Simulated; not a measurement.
P: geometry relaxation (part 1 of 2)

The run: geometry relaxation of P (R-3m, 2 atoms in the cell). Method and program: DFT LDA, scalar-relativistic, plane waves, PAW, no spin polarisation.

The structure derives from a Materials Project entry. Figures and captions count atoms from 1; the log counts them from 0 in places.

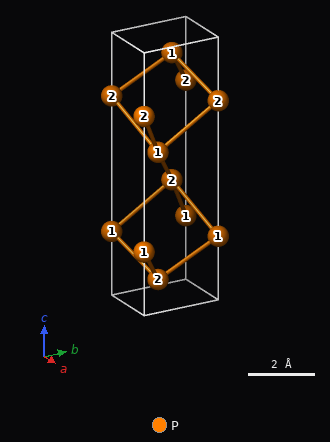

Fig. 1: The input geometry (ball-and-stick view of the cell 3 times as large as that of the calculation, set on its symmetry axes, seen slightly off an axis; atoms are numbered from 1 in the order of the input). Near neighbours in the crystal (not all of them lie inside the picture): P has 6 P at 2.30 to 2.46 Å.

## Results in brief

```csv
quantity,value
outcome,converged
space group (tolerance 0.01 Å),R-3m (166)
electrons treated,10
free energy,−1451.9674 eV
Fermi energy,12.259 eV
gap on the k-point mesh,none (metallic)
pressure,7.40 GPa
final volume,26.84 Å³
largest force (length of the vector) at the end,under 0.001 eV/Å
final cell,"a = 3.361 Å, b = 3.361 Å, c = 3.361 Å, α = 59.99°, β = 59.99°, γ = 59.99°"
hardware,"1 thread of Arm Neoverse V2, 112 GiB of memory available, shared host"
wall time,33 s
peak memory,0.37 GiB
```

The cell was relaxed to the target pressure of the input; what is minimised is then the enthalpy E + pV.

## Input
```yaml
crystal:
  lattice:
    - [1.6801181526, 0.9700166677, 2.7467960097]
    - [-1.6801181526, 0.9700166677, 2.7467960097]
    - [0.0, -1.9400333353, 2.7467960098]
  atoms:
    - { symbol: P, position: [0.2420122723, 0.2420122723, 0.2420122723] }
    - { symbol: P, position: [0.7579877277, 0.7579877277, 0.7579877277] }
basis:
  ecutwfc: 420
kpoints:
  mp_grid: { grid: [15, 15, 15] }
hamiltonian:
  xc: lda
scf:
  occupations: { method: fermi_dirac, width: 0.1 }
output:
  forces: true
  stress: true
  eigenvalues: true
  write_density: true
  write_potential: true
  elf: true
  volumetric_format: npy
relax:
  adjacent_minimum: "off"
  f_tol: 0.002
  max_steps: 60
  cell: { stress_tol: 0.02, p_target: 7.4 }
```

Launched with:
```bash
dft run input.yaml --threads 1 --pin off --max-ram 2560MiB --backend cpu --events-out ev --progress --plain --runs-dir out
```

## What the program printed
```
Engine: dft, aarch64-unknown-linux-gnu
Pseudopotentials: kind: paw
Pseudopotential: P, paw, valence charge 5, recommended cutoff 420 eV (normal), P.paw
Functional definition: SPW92
  exchange = slater_x
  correlation = pw_c
Crystal: 2 atoms, lattice volume = 26.859 Å³
Basis set: ecut = 420 eV, 531 PW (Γ)
Bands: 9, of which v1, the nominal top of the filled ones, is band 5 counted from 1 (4 counted from 0)
Symmetry: 12 space group operations
Space group: R-3m (ITA 166), of the structure as read, at distance tolerance 3.0e-5 Å
k-points: 344 of 3375
Non-local potential: P, projectors of the file, l = 0: 2, l = 1: 2, l = 2: 2
PAW form: soft (Blöchl's): semilocal exchange-correlation on the pseudo side does not see the compensation charge
PAW frozen core: P, regenerated for the run's functional, and the local potential with it (the file was generated under x = pbe(κ = 0.804, μ = 0.2195149727645171), c = pbe(β = 0.06672455060314922))
PAW one-centre angular grid: P, 110 points (default); XC on 64 Gauss nodes
Initial density: superposition of atomic densities (neutral atoms: chi_scale 0, normalization atom), corrected by the library's trained network
Initial wavefunctions: pseudopotential atomic-orbital guess
Functional: x = slater, c = lda
SCF iter   1: F=—  HF=-1451.971514 eV  |F-HF|=—  |Δ(HF+E_count)|=         —  Δρ=5.45e-3  dr2=6.63e-3  ethr=1.77e-3  ⟨swp⟩=6.0  Hψ=25221  notcnv=0
preconditioner: auto → none  [metal: Δε(μ)=0.012 eV  Ē_g=11.883 eV  σ=0.100 eV  W_gap=0.03  n_scr=8 (ndim 8)  ℏωp=22.7 eV  f_vac=0.000  D(μ)=0.45/eV (n_scr^D=0)  sad-step TF]
SCF iter   2: F=—  HF=-1451.968909 eV  |F-HF|=—  |Δ(HF+E_count)|=   2.61e-3  Δρ=3.10e-3  dr2=2.30e-3  ethr=6.63e-5  ⟨swp⟩=1.2  Hψ=5933  notcnv=0
SCF iter   3: F=—  HF=-1451.967832 eV  |F-HF|=—  |Δ(HF+E_count)|=   1.08e-3  Δρ=2.95e-4  dr2=2.78e-5  ethr=2.30e-5  ⟨swp⟩=2.2  Hψ=4790  notcnv=0
SCF iter   4: F=—  HF=-1451.967816 eV  |F-HF|=—  |Δ(HF+E_count)|=   1.57e-5  Δρ=6.80e-5  dr2=1.07e-6  ethr=2.78e-7  ⟨swp⟩=2.4  Hψ=4603  notcnv=0
SCF iter   5: F=—  HF=-1451.967815 eV  |F-HF|=—  |Δ(HF+E_count)|=   8.88e-7  Δρ=1.93e-5  dr2=1.07e-7  ethr=1.07e-8  ⟨swp⟩=2.1  Hψ=4664  notcnv=0
SCF iter   6: F=-1451.967815 eV  HF=-1451.967815 eV  |F-HF|=3.06e-9  |Δ(HF+E_count)|=   8.15e-8  Δρ=3.11e-6  dr2=3.17e-9  ethr=1.00e-9  ⟨swp⟩=8.9  Hψ=20512  notcnv=0
SCF 1 converged in 6 iterations: F = -1451.967815 eV  dr2 = 3.17e-9
  greatest PAW one-centre occupation: 0.795 electrons in one spin orbital (limit 2), on the P atom at site 1 (counted from 0), in its partial waves of l = 0
relax step   1: F+E_penalty+E_count = -1451.96781536 eV  Δ(F+E_penalty+E_count) = +0.000e0 eV  max|allowed force component| = 4.115e-2 eV/Å  Δτ_max = 0.0000 Å  P = +7.588 GPa  Ω = 26.859 Å³  (6 SCF iters, dr2 threshold 1.00e-7 eV, accepted)
Crystal: 2 atoms, lattice volume = 26.874 Å³
Initial density: handed on by an earlier stage of this run
Initial wavefunctions: those handed on with the density
iter 1 solved again at ethr=3.23e-8 eV; its pass at ethr=3.10e-3 eV (dr2=3.23e-6 eV) is discarded
SCF iter   1: F=—  HF=-1451.968562 eV  |F-HF|=—  |Δ(HF+E_count)|=         —  Δρ=1.47e-4  dr2=3.46e-6  ethr=3.23e-8  ⟨swp⟩=2.7  Hψ=27313  notcnv=0
preconditioner: auto → none  [metal: Δε(μ)=0.007 eV  Ē_g=11.879 eV  σ=0.100 eV  W_gap=0.02  n_scr=8 (ndim 8)  ℏωp=22.7 eV  f_vac=0.000  D(μ)=0.45/eV (n_scr^D=0)]
SCF iter   2: F=—  HF=-1451.968561 eV  |F-HF|=—  |Δ(HF+E_count)|=   8.71e-7  Δρ=6.57e-5  dr2=5.86e-7  ethr=3.23e-8  ⟨swp⟩=1.3  Hψ=3392  notcnv=0
iter 3 did not close the SCF: its close was put off for the readings that it lacked (scf_convergence_deferred on its scf_iter line)
SCF iter   3: F=-1451.968561 eV  HF=-1451.968561 eV  |F-HF|=4.88e-9  |Δ(HF+E_count)|=   1.47e-7  Δρ=7.12e-6  dr2=1.04e-8  ethr=5.86e-9  ⟨swp⟩=1.0  Hψ=3101  notcnv=0
iter 4 did not close the SCF: its close was put off for the readings that it lacked (scf_convergence_deferred on its scf_iter line)
SCF iter   4: F=-1451.968561 eV  HF=-1451.968561 eV  |F-HF|=1.14e-11  |Δ(HF+E_count)|=   3.39e-9  Δρ=7.19e-7  dr2=7.92e-11  ethr=1.04e-10  ⟨swp⟩=2.3  Hψ=4632  notcnv=0
iter 5 did not close the SCF: its close was put off for the readings that it lacked (scf_convergence_deferred on its scf_iter line)
SCF iter   5: F=-1451.968561 eV  HF=-1451.968561 eV  |F-HF|=1.36e-12  |Δ(HF+E_count)|=  5.68e-12  Δρ=1.90e-7  dr2=3.39e-12  ethr=1.00e-12  ⟨swp⟩=2.4  Hψ=4748  notcnv=0
SCF iter   6: F=-1451.968561 eV  HF=-1451.968561 eV  |F-HF|=2.27e-13  |Δ(HF+E_count)|=  1.14e-12  Δρ=1.18e-8  dr2=5.08e-14  ethr=1.00e-12  ⟨swp⟩=4.1  Hψ=13688  notcnv=0
SCF 2 converged in 6 iterations: F = -1451.968561 eV  dr2 = 5.08e-14
relax step   2: F+E_penalty+E_count = -1451.96856114 eV  Δ(F+E_penalty+E_count) = -7.458e-4 eV  max|allowed force component| = 3.403e-2 eV/Å  Δτ_max = 0.0008 Å  P = +7.466 GPa  Ω = 26.874 Å³  energy of the carried Pulay correction = -6.064e-6 eV  (6 SCF iters, dr2 threshold 1.43e-7 eV, accepted)
Crystal: 2 atoms, lattice volume = 26.877 Å³
iter 1 solved again at ethr=2.60e-7 eV; its pass at ethr=3.10e-3 eV (dr2=2.60e-5 eV) is discarded
SCF iter   1: F=—  HF=-1451.968837 eV  |F-HF|=—  |Δ(HF+E_count)|=         —  Δρ=4.46e-4  dr2=2.81e-5  ethr=2.60e-7  ⟨swp⟩=3.0  Hψ=27560  notcnv=0
preconditioner: auto → none  [metal: Δε(μ)=0.009 eV  Ē_g=11.877 eV  σ=0.100 eV  W_gap=0.02  n_scr=8 (ndim 8)  ℏωp=22.6 eV  f_vac=0.000  D(μ)=0.46/eV (n_scr^D=0)]
SCF iter   2: F=—  HF=-1451.968831 eV  |F-HF|=—  |Δ(HF+E_count)|=   5.87e-6  Δρ=2.04e-4  dr2=5.25e-6  ethr=2.60e-7  ⟨swp⟩=1.0  Hψ=3112  notcnv=0
SCF iter   3: F=—  HF=-1451.968830 eV  |F-HF|=—  |Δ(HF+E_count)|=   1.15e-6  Δρ=1.86e-5  dr2=9.24e-8  ethr=5.25e-8  ⟨swp⟩=1.0  Hψ=3096  notcnv=0
iter 4 did not close the SCF: its close was put off for the readings that it lacked (scf_convergence_deferred on its scf_iter line)
SCF iter   4: F=-1451.968830 eV  HF=-1451.968830 eV  |F-HF|=4.09e-11  |Δ(HF+E_count)|=   3.40e-8  Δρ=1.53e-6  dr2=3.19e-10  ethr=9.24e-10  ⟨swp⟩=2.2  Hψ=4710  notcnv=0
iter 5 did not close the SCF: its close was put off for the readings that it lacked (scf_convergence_deferred on its scf_iter line)
SCF iter   5: F=-1451.968830 eV  HF=-1451.968830 eV  |F-HF|=7.50e-12  |Δ(HF+E_count)|=  6.28e-11  Δρ=4.56e-7  dr2=1.41e-11  ethr=3.19e-12  ⟨swp⟩=2.5  Hψ=4853  notcnv=0
SCF iter   6: F=-1451.968830 eV  HF=-1451.968830 eV  |F-HF|=4.55e-13  |Δ(HF+E_count)|=  9.55e-12  Δρ=3.35e-8  dr2=4.00e-13  ethr=1.00e-12  ⟨swp⟩=4.8  Hψ=16254  notcnv=0
SCF 3 converged in 6 iterations: F = -1451.968830 eV  dr2 = 4.00e-13
relax step   3: F+E_penalty+E_count = -1451.96883020 eV  Δ(F+E_penalty+E_count) = -2.691e-4 eV  max|allowed force component| = 1.575e-2 eV/Å  Δτ_max = 0.0028 Å  P = +7.334 GPa  Ω = 26.877 Å³  energy of the carried Pulay correction = -7.340e-6 eV  (6 SCF iters, accepted)
Crystal: 2 atoms, lattice volume = 26.856 Å³
iter 1 solved again at ethr=1.89e-7 eV; its pass at ethr=3.10e-3 eV (dr2=1.89e-5 eV) is discarded
SCF iter   1: F=—  HF=-1451.967938 eV  |F-HF|=—  |Δ(HF+E_count)|=         —  Δρ=3.93e-4  dr2=2.03e-5  ethr=1.89e-7  ⟨swp⟩=2.8  Hψ=27418  notcnv=0
preconditioner: auto → none  [metal: Δε(μ)=0.018 eV  Ē_g=11.881 eV  σ=0.100 eV  W_gap=0.05  n_scr=8 (ndim 8)  ℏωp=22.7 eV  f_vac=0.000  D(μ)=0.47/eV (n_scr^D=0)]
SCF iter   2: F=—  HF=-1451.967934 eV  |F-HF|=—  |Δ(HF+E_count)|=   3.60e-6  Δρ=1.83e-4  dr2=4.12e-6  ethr=1.89e-7  ⟨swp⟩=1.0  Hψ=3096  notcnv=0
SCF iter   3: F=—  HF=-1451.967933 eV  |F-HF|=—  |Δ(HF+E_count)|=   7.96e-7  Δρ=1.39e-5  dr2=6.16e-8  ethr=4.12e-8  ⟨swp⟩=1.0  Hψ=3096  notcnv=0
iter 4 did not close the SCF: its close was put off for the readings that it lacked (scf_convergence_deferred on its scf_iter line)
SCF iter   4: F=-1451.967933 eV  HF=-1451.967933 eV  |F-HF|=1.84e-11  |Δ(HF+E_count)|=   2.52e-8  Δρ=1.29e-6  dr2=1.83e-10  ethr=6.16e-10  ⟨swp⟩=2.1  Hψ=4704  notcnv=0
iter 5 did not close the SCF: its close was put off for the readings that it lacked (scf_convergence_deferred on its scf_iter line)
SCF iter   5: F=-1451.967933 eV  HF=-1451.967933 eV  |F-HF|=3.41e-12  |Δ(HF+E_count)|=  5.82e-11  Δρ=3.39e-7  dr2=8.83e-12  ethr=1.83e-12  ⟨swp⟩=2.6  Hψ=4900  notcnv=0
SCF iter   6: F=-1451.967933 eV  HF=-1451.967933 eV  |F-HF|=4.55e-13  |Δ(HF+E_count)|=  2.96e-12  Δρ=2.11e-8  dr2=1.12e-13  ethr=1.00e-12  ⟨swp⟩=4.7  Hψ=15370  notcnv=0
SCF 4 converged in 6 iterations: F = -1451.967933 eV  dr2 = 1.12e-13
relax step   4: F+E_penalty+E_count = -1451.96793322 eV  Δ(F+E_penalty+E_count) = +8.970e-4 eV  max|allowed force component| = 3.246e-3 eV/Å  Δτ_max = 0.0025 Å  P = +7.361 GPa  Ω = 26.856 Å³  energy of the carried Pulay correction = +1.330e-6 eV  (6 SCF iters, accepted)
Crystal: 2 atoms, lattice volume = 26.844 Å³
iter 1 solved again at ethr=1.82e-8 eV; its pass at ethr=3.10e-3 eV (dr2=1.82e-6 eV) is discarded
SCF iter   1: F=—  HF=-1451.967403 eV  |F-HF|=—  |Δ(HF+E_count)|=         —  Δρ=1.23e-4  dr2=1.94e-6  ethr=1.82e-8  ⟨swp⟩=2.6  Hψ=27139  notcnv=0
preconditioner: auto → none  [metal: Δε(μ)=0.012 eV  Ē_g=11.884 eV  σ=0.100 eV  W_gap=0.03  n_scr=8 (ndim 8)  ℏωp=22.7 eV  f_vac=0.000  D(μ)=0.47/eV (n_scr^D=0)]
SCF iter   2: F=—  HF=-1451.967403 eV  |F-HF|=—  |Δ(HF+E_count)|=   2.91e-7  Δρ=5.80e-5  dr2=4.15e-7  ethr=1.82e-8  ⟨swp⟩=1.0  Hψ=3096  notcnv=0
iter 3 did not close the SCF: its close was put off for the readings that it lacked (scf_convergence_deferred on its scf_iter line)
SCF iter   3: F=-1451.967403 eV  HF=-1451.967403 eV  |F-HF|=3.25e-9  |Δ(HF+E_count)|=   7.00e-8  Δρ=3.70e-6  dr2=4.67e-9  ethr=4.15e-9  ⟨swp⟩=1.0  Hψ=3096  notcnv=0
iter 4 did not close the SCF: its close was put off for the readings that it lacked (scf_convergence_deferred on its scf_iter line)
SCF iter   4: F=-1451.967403 eV  HF=-1451.967403 eV  |F-HF|=3.87e-12  |Δ(HF+E_count)|=   2.20e-9  Δρ=4.58e-7  dr2=2.27e-11  ethr=4.67e-11  ⟨swp⟩=2.0  Hψ=4731  notcnv=0
iter 5 did not close the SCF: its close was put off for the readings that it lacked (scf_convergence_deferred on its scf_iter line)
SCF iter   5: F=-1451.967403 eV  HF=-1451.967403 eV  |F-HF|=4.55e-13  |Δ(HF+E_count)|=  6.37e-12  Δρ=9.74e-8  dr2=9.46e-13  ethr=1.00e-12  ⟨swp⟩=1.1  Hψ=3119  notcnv=0
SCF iter   6: F=-1451.967403 eV  HF=-1451.967403 eV  |F-HF|=2.27e-13  |Δ(HF+E_count)|=  2.27e-13  Δρ=4.97e-9  dr2=2.40e-15  ethr=1.00e-12  ⟨swp⟩=3.9  Hψ=13191  notcnv=0
SCF 5 converged in 6 iterations: F = -1451.967403 eV  dr2 = 2.40e-15
```
